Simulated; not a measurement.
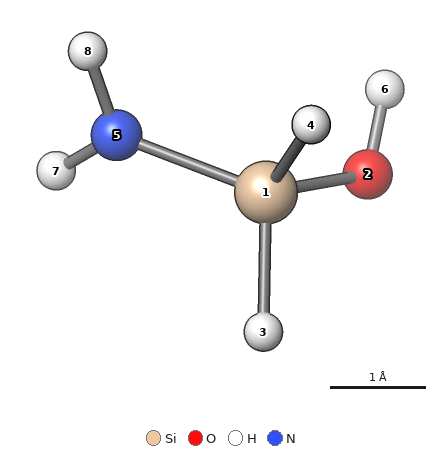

The starting structure (ball-and-stick view, seen at a tilt; atoms are numbered from 1 in the order of the input). Bond lengths as drawn: H–N 1.00 to 1.01 Å, H–O 0.96 Å, H–Si 1.48 to 1.49 Å, N–Si 1.70 Å and O–Si 1.65 Å.

Geometry relaxation, with input and output: SiNH₅O

- system: SiNH₅O
- method: RKS PBE0-D4/def2-TZVP

Figures and captions count atoms from 1; the log counts them from 0 in places.

**Input**
```yaml
crystal:
  periodic: [false, false, false]
  atoms:
    - {symbol: Si, position_ang: [-0.318326, -1.062679, 0.504233]}
    - {symbol: O, position_ang: [-1.461166, -0.358787, 1.461508]}
    - {symbol: H, position_ang: [-1.028605, -1.217995, -0.783736]}
    - {symbol: H, position_ang: [0.882203, -0.189643, 0.393439]}
    - {symbol: N, position_ang: [0.294103, -2.561697, 1.036662]}
    - {symbol: H, position_ang: [-1.215035, -0.158118, 2.365542]}
    - {symbol: H, position_ang: [-0.256022, -3.401276, 1.095981]}
    - {symbol: H, position_ang: [1.177270, -2.644962, 1.508521]}
basis:
  gaussian: {orbitals: def2-TZVP}
hamiltonian: {xc: pbe0, dispersion: d4}
relax: {f_tol: 0.005, max_steps: 200}
```

Launch command:
```bash
dft run in.yaml --threads 8 --pin off --events-out ev --progress --plain --max-ram 19148MiB
```

**What the program printed**
```
Functional definition: PBE0
  name "PBE0"
  cite "Adamo & Barone, J. Chem. Phys. 110, 6158 (1999) doi:10.1063/1.478522"
  cite "Perdew, Burke & Ernzerhof, Phys. Rev. Lett. 77, 3865 (1996) doi:10.1103/PhysRevLett.77.3865"
  parent pbe
  parameter a = 0.25
  parameter kappa = 0.804
  parameter beta = 0.06672455060314922
  exchange = (1 - a)*pbe_x(kappa = kappa, mu = beta*pi^2/3) + a*exact_x
  correlation = pbe_c(beta = beta)
794 factors; their error is unknown
mean field evaluation 1: about -11483.4367 eV, gradient 7.4e1 eV
mean field evaluation 2: about -11471.6920 eV, gradient 1.0e2 eV
mean field evaluation 4: about -11492.6149 eV, gradient 4.7e0 eV
mean field evaluation 8: about -11492.6526 eV, gradient 2.3e-2 eV
mean field evaluation 16: about -11492.6925 eV, gradient 3.6e-5 eV
mean field -11492.69249016 eV, -422.3486589864 hartree, gradient 3.6e-5 eV, S^2 0.000000; 0 other end points of the search recorded, 0 dependent functions left out
the calculation of the forces begins
reference -11492.69251761 eV, -422.3486599954 hartree; 17, 17 occupied and 112, 112 virtual orbitals, 794 factors
relax step   1: F+E_penalty+E_count = -11492.78744779 eV  Δ(F+E_penalty+E_count) = +0.000e0 eV  max|allowed force component| = 5.244e-2 eV/Å  Δτ_max = 0.0000 Å  (25 SCF iters, accepted)
these checks for a lower state are left out or cut short: starts, cluster_reference, orbital_swaps, neighbouring_geometries, increment
794 factors; their error is unknown
mean field -11492.69256494 eV, -422.3486617347 hartree, gradient 1.1e-5 eV, S^2 0.000000; 0 other end points of the search recorded, 0 dependent functions left out
the calculation of the forces begins
reference -11492.69259240 eV, -422.3486627439 hartree; 17, 17 occupied and 112, 112 virtual orbitals, 794 factors
relax step   2: F+E_penalty+E_count = -11492.78751763 eV  Δ(F+E_penalty+E_count) = -6.984e-5 eV  max|allowed force component| = 1.192e-2 eV/Å  Δτ_max = 0.0027 Å  (32 SCF iters, accepted)
these checks for a lower state are left out or cut short: starts, cluster_reference, orbital_swaps, neighbouring_geometries, increment
794 factors; their error is unknown
mean field -11492.69257528 eV, -422.3486621148 hartree, gradient 1.0e-5 eV, S^2 0.000000; 0 other end points of the search recorded, 0 dependent functions left out
the calculation of the forces begins
reference -11492.69260274 eV, -422.3486631240 hartree; 17, 17 occupied and 112, 112 virtual orbitals, 794 factors
relax step   3: F+E_penalty+E_count = -11492.78752402 eV  Δ(F+E_penalty+E_count) = -6.396e-6 eV  max|allowed force component| = 5.125e-3 eV/Å  Δτ_max = 0.0005 Å  (20 SCF iters, accepted)
these checks for a lower state are left out or cut short: starts, cluster_reference, orbital_swaps, neighbouring_geometries, increment
794 factors; their error is unknown
mean field evaluation 32: about -11492.6926 eV, gradient 1.6e-5 eV
mean field -11492.69258046 eV, -422.3486623049 hartree, gradient 1.1e-5 eV, S^2 0.000000; 0 other end points of the search recorded, 0 dependent functions left out
the calculation of the forces begins
reference -11492.69260792 eV, -422.3486633141 hartree; 17, 17 occupied and 112, 112 virtual orbitals, 794 factors
relax step   4: F+E_penalty+E_count = -11492.78752613 eV  Δ(F+E_penalty+E_count) = -2.109e-6 eV  max|allowed force component| = 1.868e-3 eV/Å  Δτ_max = 0.0007 Å  (20 SCF iters, accepted)
```

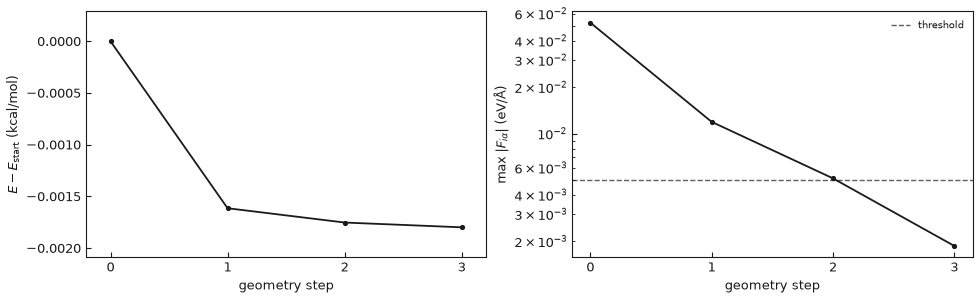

Progress of the relaxation, step by step (the first geometry is step 0 here and step 1 in the log). The atoms keep their places after the best rigid fit (all moves are under 0.005 Å). The energy falls by next to nothing (0.0 kcal/mol) in 3 geometry steps. Largest force component: 0.052 eV/Å at the start, 0.0019 eV/Å at the end.

```
794 factors; their error is unknown
mean field -11492.69258046 eV, -422.3486623049 hartree, gradient 1.1e-5 eV, S^2 0.000000; 1 other end points of the search recorded, 0 dependent functions left out
the calculation of the forces begins
reference -11492.69260792 eV, -422.3486633141 hartree; 17, 17 occupied and 112, 112 virtual orbitals, 794 factors
Total energy: -11492.78755359 eV, -422.3521525034 hartree
Atom 0 at    -0.316317    -1.061423     0.504351 Å, force    -0.001868    -0.001566     0.000763 eV/Å
Atom 1 at    -1.461145    -0.358858     1.461396 Å, force    -0.000553     0.000232    -0.000459 eV/Å
Atom 2 at    -1.029393    -1.220068    -0.782071 Å, force     0.000268    -0.000160     0.000454 eV/Å
Atom 3 at     0.882046    -0.187718     0.392962 Å, force     0.000691     0.000813    -0.000034 eV/Å
Atom 4 at     0.294418    -2.561961     1.036177 Å, force     0.001549     0.001278    -0.000937 eV/Å
Atom 5 at    -1.215373    -0.157588     2.365385 Å, force     0.000908    -0.000061    -0.000215 eV/Å
Atom 6 at    -0.256396    -3.401161     1.094329 Å, force    -0.000662     0.000080    -0.000292 eV/Å
Atom 7 at     1.176582    -2.646379     1.509622 Å, force    -0.000332    -0.000616     0.000720 eV/Å
Dipole moment:     0.247669    -0.232194     0.366444 e Å
```

**Trajectory as extended XYZ (Å, eV, eV/Å), 4 frames, from step=1 to step=4**
```
8
Properties=species:S:1:pos:R:3:forces:R:3 step=1 energy=-11492.78745
Si   -0.3183   -1.0627    0.5042    0.0524   0.0344  -0.0063
O    -1.4612   -0.3588    1.4615   -0.0191   0.0024   0.0066
H    -1.0286   -1.2180   -0.7837   -0.0096  -0.0079   0.0005
H     0.8822   -0.1896    0.3934   -0.0172  -0.0078   0.0003
N     0.2941   -2.5617    1.0367   -0.0070  -0.0175   0.0006
H    -1.2150   -0.1581    2.3655    0.0012  -0.0011  -0.0020
H    -0.2560   -3.4013    1.0960    0.0025  -0.0027   0.0016
H     1.1773   -2.6450    1.5085   -0.0032   0.0000  -0.0013
8
Properties=species:S:1:pos:R:3:forces:R:3 step=2 energy=-11492.78752
Si   -0.3164   -1.0615    0.5046    0.0119   0.0058  -0.0110
O    -1.4611   -0.3589    1.4610   -0.0089   0.0051   0.0082
H    -1.0293   -1.2198   -0.7819   -0.0009  -0.0006  -0.0022
H     0.8826   -0.1879    0.3931   -0.0062  -0.0041   0.0010
N     0.2941   -2.5618    1.0364    0.0033  -0.0052   0.0024
H    -1.2158   -0.1581    2.3652    0.0005   0.0004   0.0005
H    -0.2567   -3.4010    1.0953    0.0006   0.0005  -0.0002
H     1.1770   -2.6462    1.5085   -0.0004  -0.0020   0.0012
8
Properties=species:S:1:pos:R:3:forces:R:3 step=3 energy=-11492.78752
Si   -0.3163   -1.0614    0.5045    0.0017  -0.0004  -0.0051
O    -1.4611   -0.3588    1.4612   -0.0045   0.0026   0.0036
H    -1.0293   -1.2199   -0.7820    0.0004  -0.0001   0.0001
H     0.8823   -0.1879    0.3931   -0.0004   0.0001   0.0001
N     0.2943   -2.5619    1.0363    0.0024  -0.0013   0.0006
H    -1.2157   -0.1579    2.3653    0.0008   0.0001   0.0000
H    -0.2566   -3.4010    1.0949   -0.0002   0.0003  -0.0003
H     1.1769   -2.6463    1.5089   -0.0003  -0.0013   0.0010
8
Properties=species:S:1:pos:R:3:forces:R:3 step=4 energy=-11492.78753
Si   -0.3163   -1.0614    0.5044   -0.0019  -0.0016   0.0008
O    -1.4611   -0.3589    1.4614   -0.0006   0.0002  -0.0005
H    -1.0294   -1.2201   -0.7821    0.0003  -0.0002   0.0005
H     0.8820   -0.1877    0.3930    0.0007   0.0008   0.0000
N     0.2944   -2.5620    1.0362    0.0015   0.0013  -0.0009
H    -1.2154   -0.1576    2.3654    0.0009  -0.0001  -0.0002
H    -0.2564   -3.4012    1.0943   -0.0007   0.0001  -0.0003
H     1.1766   -2.6464    1.5096   -0.0003  -0.0006   0.0007
```

**Key numbers**

```json
{"quantity": "outcome", "value": "converged"}
{"quantity": "total energy", "value": "−11492.7876 eV"}
{"quantity": "mean-field energy", "value": "−11492.6926 eV"}
{"quantity": "dispersion energy", "value": "−0.0949 eV"}
{"quantity": "SCF solution under orbital rotations", "value": "stable"}
{"quantity": "largest force (length of the vector) at the end", "value": "0.003 eV/Å"}
{"quantity": "dipole moment", "value": "2.40 D"}
{"quantity": "hardware", "value": "8 threads of Intel Xeon @ 2.50GHz, 54 GiB of memory available, shared host"}
{"quantity": "wall time", "value": "4.4 s (CPU time 25 s)"}
{"quantity": "peak memory", "value": "0.54 GiB"}
```
